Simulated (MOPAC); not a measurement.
# PM6-DH+ run of C2H6S (ethanethiol)

What is the adiabatic ionisation energy of C2H6S (ethanethiol) at PM6-DH+? 

The calculation is run with MOPAC 23.2.5.

1 further run of the same task is left out (set aside as unsound or not needed).

**The experiment to reproduce.**

From CRC Handbook of Chemistry and Physics, for the gas at 298.15 K: heat of formation -11 kcal/mol.

The results are compared with them further down.

### 1 The system as given

The species is C2H6S (9 atoms), meant as a singlet with charge 0. As SMILES, `CCS`. All atoms were displaced at random from a relaxed shape. The run starts from this shape.

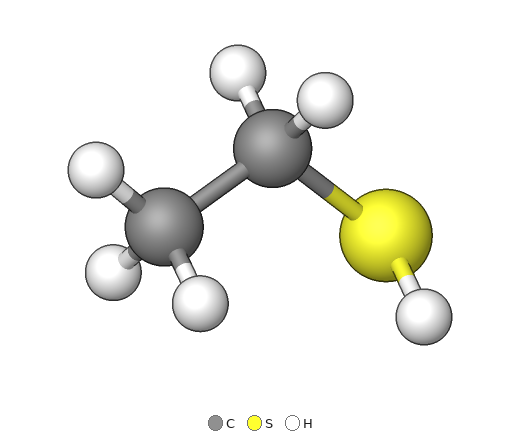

Viewed from a chosen angle; carbon grey, sulfur yellow, hydrogen white.

### 2 A structure relaxation at PM6-DH+

The input, calc.mop:

```
PM6-DH+ DISP GRADIENTS GNORM=0.05 CYCLES=300 MULLIK AUX(PRECISION=9) THREADS=1
C2H6S optimise

C     -0.671048 1     0.361168 1    -0.591058 1
C      0.636814 1    -0.203413 1    -0.120017 1
S      0.541079 1    -1.132463 1     1.449792 1
H     -1.424760 1    -0.440447 1    -0.685005 1
H     -0.579091 1     0.849467 1    -1.558914 1
H     -1.056987 1     1.095103 1     0.145531 1
H      1.018326 1    -0.961805 1    -0.835746 1
H      1.417288 1     0.530735 1    -0.022774 1
H      0.144174 1    -0.105390 1     2.212089 1
```

Command:

```
$ mopac calc.mop
```

calc.out:

```text
MOPAC v23.2.5
PM6-DH+ CALCULATION RESULTS
[...]
 *  GNORM      - EXIT WHEN GRADIENT NORM DROPS BELOW 0.050
[...]
           Empirical Formula: C2 H6 S  =     9 atoms
      MOLECULAR POINT GROUP   :   C1
[...]
 CYCLE:     1 TIME:   0.000 TIME LEFT:  2.00D  GRAD.:    38.010 HEAT: -9.758799
[...]
 CYCLE:    51 TIME:   0.008 TIME LEFT:  2.00D  GRAD.:     0.034 HEAT: -10.98770
[...]
     SCF FIELD WAS ACHIEVED
[...]
                              SUM =        -10.98770 KCAL/MOL = FINAL HEAT OF FORMATION
          TOTAL ENERGY            =       -501.35299 EV
          ELECTRONIC ENERGY       =      -1544.92446 EV
          CORE-CORE REPULSION     =       1043.57147 EV
          COSMO AREA              =        102.07 SQUARE ANGSTROMS
          COSMO VOLUME            =         87.26 CUBIC ANGSTROMS
          GRADIENT NORM           =          0.03415          =       0.01138 PER ATOM
          IONIZATION POTENTIAL    =          8.929070 EV
          HOMO LUMO ENERGIES (EV) =         -8.929  0.573
          NO. OF FILLED LEVELS    =         10
          MOLECULAR WEIGHT        =         62.1294         POINT GROUP:  C1
[...]
                             CARTESIAN COORDINATES
   1    C       -0.666622948     0.349847814    -0.558406688
   2    C        0.670402813    -0.216840440    -0.137975441
   3    S        0.529129268    -1.122153065     1.440429023
   4    H       -1.444988683    -0.425211882    -0.612351377
   5    H       -0.606433238     0.809450823    -1.555193172
   6    H       -1.029348207     1.125573167     0.127708294
   7    H        1.049607110    -0.951498605    -0.877482927
   8    H        1.439707284     0.572669757    -0.049134750
   9    H        0.046574375    -0.136036695     2.223720418
           Empirical Formula: C2 H6 S  =     9 atoms
      MOLECULAR POINT GROUP   :   C1
[...]
              NET ATOMIC CHARGES AND DIPOLE CONTRIBUTIONS
  ATOM NO.   TYPE          CHARGE      No. of ELECS.   s-Pop       p-Pop       d-Pop
    1          C          -0.460968        4.4610     1.08101     3.37996
    2          C          -0.237757        4.2378     1.09952     3.13824
    3          S          -0.264623        6.2646     1.92379     4.21113     0.12970
    4          H           0.164938        0.8351     0.83506
    5          H           0.153465        0.8465     0.84654
    6          H           0.151586        0.8484     0.84841
    7          H           0.159932        0.8401     0.84007
    8          H           0.151039        0.8490     0.84896
    9          H           0.182389        0.8176     0.81761
 DIPOLE           X         Y         Z       TOTAL
 POINT-CHG.    -0.412     1.544    -0.737     1.760
 HYBRID        -0.059     0.117    -0.282     0.311
 SUM           -0.471     1.661    -1.019     2.004
[...]
 * JOB ENDED NORMALLY *
[...]
```

Wall time 0.16 s (1 thread of Arm Neoverse N1, shared host).

The path in brief:

```
step  energy from the first frame kept (eV)  largest force (eV/Å)
   0                                 0.0000                1.0039
   3                                -0.0421                0.5788
   6                                -0.0510                0.0984
   9                                -0.0521                0.0407
  12                                -0.0525                0.0285
  15                                -0.0527                0.0092
  18                                -0.0527                0.0096
  21                                -0.0529                0.0236
  24                                -0.0531                0.0177
  27                                -0.0531                0.0096
  30                                -0.0532                0.0046
  33                                -0.0532                0.0054
  36                                -0.0532                0.0045
  39                                -0.0532                0.0046
  42                                -0.0532                0.0039
  45                                -0.0532                0.0033
  48                                -0.0533                0.0029
  50                                -0.0533                0.0009
```

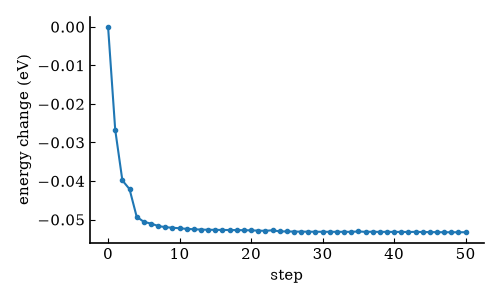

Energy along the run.

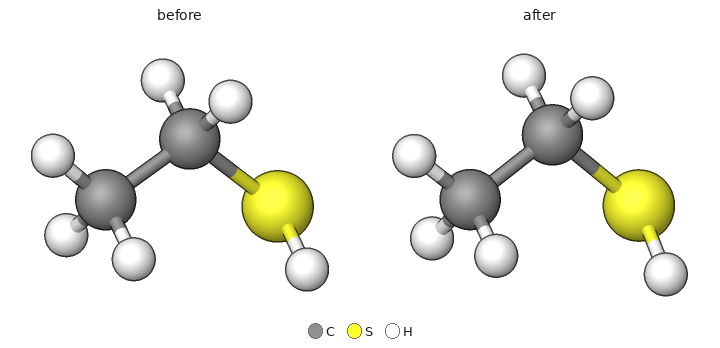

Before and after, at one scale.

After the run. Bond lengths: C1–C2 1.512 Å, C2–S3 1.825 Å, C1–H4 1.100 Å, C1–H5 1.099 Å, C1–H6 1.097 Å, C2–H7 1.109 Å, C2–H8 1.106 Å, S3–H9 1.349 Å. Some angles: C1–C2–S3 111.0°, C1–C2–H7 111.4°, C1–C2–H8 111.7°, S3–C2–H7 105.9°, S3–C2–H8 109.8°, C2–C1–H4 112.0°, C2–C1–H5 111.1°, C2–C1–H6 112.5°, C2–S3–H9 99.6°, H7–C2–H8 106.8°.

### 3 The doublet cation: a structure relaxation at PM6-DH+

The input, run.mop:

```
charge=1 disp doublet cycles=300 uhf gnorm=0.05 pm6-dh+ aux(precision=9) threads=1
C2H6S charge 1

C -0.666623 1 0.349848 1 -0.558407 1
C 0.670403 1 -0.216840 1 -0.137975 1
S 0.529129 1 -1.122153 1 1.440429 1
H -1.444989 1 -0.425212 1 -0.612351 1
H -0.606433 1 0.809451 1 -1.555193 1
H -1.029348 1 1.125573 1 0.127708 1
H 1.049607 1 -0.951499 1 -0.877483 1
H 1.439707 1 0.572670 1 -0.049135 1
H 0.046574 1 -0.136037 1 2.223720 1
```

Command:

```
$ mopac run.mop
```

run.out, shortened:

```text
MOPAC v23.2.5
PM6-DH+ CALCULATION RESULTS
[...]
 *  GNORM      - EXIT WHEN GRADIENT NORM DROPS BELOW 0.050
[...]
           Empirical Formula: C2 H6 S  =     9 atoms
      MOLECULAR POINT GROUP   :   C1
[...]
 CYCLE:     1 TIME:   0.008 TIME LEFT:  2.00D  GRAD.:    46.715 HEAT:  188.4145
[...]
 CYCLE:    79 TIME:   0.000 TIME LEFT:  2.00D  GRAD.:     0.044 HEAT:  186.1606
[...]
     SCF FIELD WAS ACHIEVED
[...]
                              SUM =        186.16055 KCAL/MOL = FINAL HEAT OF FORMATION
          TOTAL ENERGY            =       -492.80380 EV
          ELECTRONIC ENERGY       =      -1542.74090 EV
          CORE-CORE REPULSION     =       1049.93710 EV
          COSMO AREA              =        101.12 SQUARE ANGSTROMS
          COSMO VOLUME            =         86.32 CUBIC ANGSTROMS
          GRADIENT NORM           =          0.04442          =       0.01481 PER ATOM
          IONIZATION POTENTIAL    =         15.989173 EV
          ALPHA SOMO LUMO (EV)    =        -15.989 -6.016
          BETA  SOMO LUMO (EV)    =        -16.044 -8.067
          NO. OF ALPHA ELECTRONS  =         10
          NO. OF BETA  ELECTRONS  =          9
          MOLECULAR WEIGHT        =         62.1294         POINT GROUP:  Cs
[...]
                             CARTESIAN COORDINATES
[...]
              NET ATOMIC CHARGES AND DIPOLE CONTRIBUTIONS
  ATOM NO.   TYPE          CHARGE      No. of ELECS.   s-Pop       p-Pop       d-Pop
    1          C          -0.453561        4.4536     1.08045     3.37311
    2          C          -0.472987        4.4730     1.11646     3.35652
    3          S           0.690036        5.3100     1.87609     3.23927     0.19460
    4          H           0.180436        0.8196     0.81956
    5          H           0.206636        0.7934     0.79336
    6          H           0.180131        0.8199     0.81987
    7          H           0.250008        0.7500     0.74999
    8          H           0.250241        0.7498     0.74976
    9          H           0.169058        0.8309     0.83094
 DIPOLE           X         Y         Z       TOTAL
 POINT-CHG.     0.363    -0.825     1.637     1.868
 HYBRID        -0.050     0.212    -0.429     0.481
 SUM            0.313    -0.613     1.208     1.390
[...]
                    (S**2)  =    0.759594
[...]
 * JOB ENDED NORMALLY *
[...]
```

It took 0.36 s on 1 thread of Arm Neoverse N1, shared host.

Step by step:

```
step  energy from the first frame kept (eV)  largest force (eV/Å)
   0                                 0.0000                1.3056
   4                                -0.0725                0.5829
   8                                -0.0825                0.0505
  12                                -0.0833                0.0347
  16                                -0.0843                0.0434
  20                                -0.0873                0.0793
  24                                -0.0902                0.0399
  28                                -0.0924                0.0361
  32                                -0.0938                0.0264
  36                                -0.0953                0.0556
  40                                -0.0963                0.1234
  44                                -0.0973                0.0182
  48                                -0.0977                0.0280
  52                                -0.0977                0.0024
  56                                -0.0977                0.0055
  60                                -0.0977                0.0037
  64                                -0.0977                0.0018
  68                                -0.0977                0.0057
  72                                -0.0977                0.0017
  76                                -0.0977                0.0021
  78                                -0.0977                0.0010
```

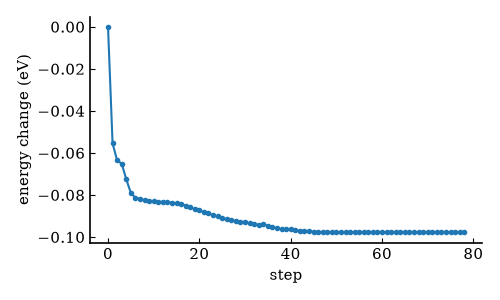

Energy along the run.

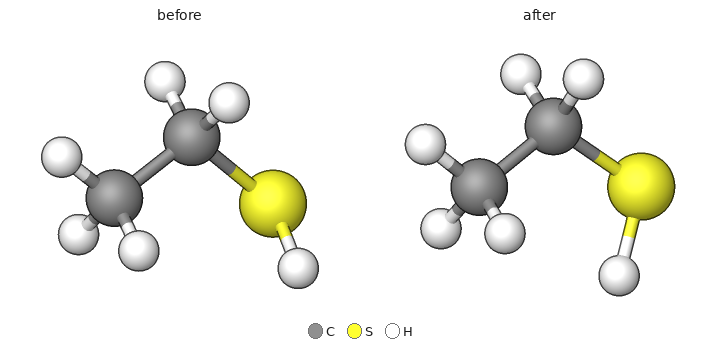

Before and after, at one scale.

After the run. Bond lengths: C1–C2 1.512 Å, C2–S3 1.738 Å, C1–H4 1.101 Å, C1–H5 1.111 Å, C1–H6 1.101 Å, C2–H7 1.132 Å, C2–H8 1.132 Å, S3–H9 1.340 Å. Some angles: C1–C2–S3 114.5°, C1–C2–H7 109.9°, C1–C2–H8 109.9°, S3–C2–H7 110.3°, S3–C2–H8 110.4°, C2–C1–H4 113.8°, C2–C1–H5 110.8°, C2–C1–H6 113.8°, C2–S3–H9 104.0°, H7–C2–H8 101.1°.

### 4 Summary of results

At PM6-DH+:

| quantity | value |
| --- | --- |
| run 1, PM6-DH+: total energy at the end | -18.42438 Eh |
| run 1, PM6-DH+: dipole moment | 2.00 D |
| run 1, PM6-DH+: HOMO energy | -8.93 eV |
| run 1, PM6-DH+: LUMO energy | 0.57 eV |
| run 1, PM6-DH+: HOMO–LUMO gap | 9.50 eV |
| run 1, PM6-DH+: dispersion energy | -0.76 kJ/mol |
| run 1, PM6-DH+: heat of formation | -11.0 kcal/mol |
| doublet cation: total energy at the end | -18.11021 Eh |
| doublet cation: HOMO energy (over α and β) | -15.99 eV |
| doublet cation: LUMO energy (over α and β) | -8.07 eV |
| doublet cation: dispersion energy | -0.77 kJ/mol |
| doublet cation: heat of formation | 186.2 kcal/mol |
| doublet cation: ⟨S²⟩ | 0.760 |
| adiabatic ionisation energy (to the doublet cation, no zero-point term) | 8.549 eV |

**Reading.** The adiabatic ionisation energy (to the doublet cation, no zero-point term) is 8.55 eV (825 kJ/mol). The optimisation (run 1, PM6-DH+) took 50 steps and changed the energy by -0.053 eV. Mulliken charges (run 1, PM6-DH+) run from -0.59 on C1 to +0.25 on H9. The measured heat of formation at 298 K is -11.0 kcal/mol (CRC Handbook of Chemistry and Physics); the method is off by +0.0 kcal/mol. The optimisation (doublet cation) took 78 steps and changed the energy by -0.098 eV.
